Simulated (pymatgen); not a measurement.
# BeF₂: powder lines when the lattice is scaled

BeF₂ in the trigonal space group P3₁21, a = 4.688 Å and c = 5.185 Å. Kinematic patterns for Cu Kα₁ radiation (1.5406 Å), computed for this cell and for copies with all axes scaled by −1.0 % and +1.0 %.

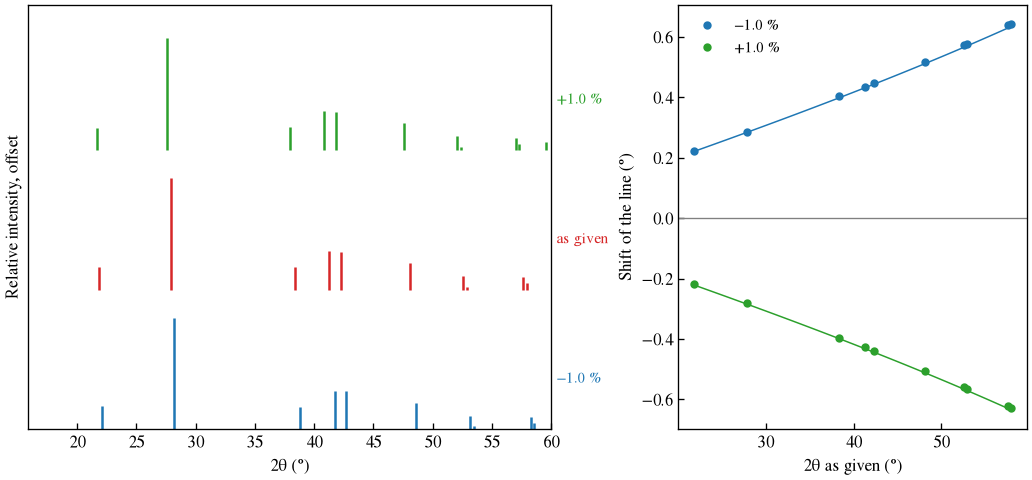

When every axis shrinks by 1.0 %, (100) at 21.87° moves by 0.22° and (013) at 57.94° by 0.64°. Differentiating Bragg's law gives Δ(2θ) = −2 tan θ · Δd/d (the curves on the right), so the same strain shifts lines at high angles most. That's why lattice constants are best taken from them.

Wall times of the underlying runs (pymatgen, X-ray powder pattern, BeF2): 3 runs, 1.3 s each, on 1 thread of Arm Neoverse V2, shared host.
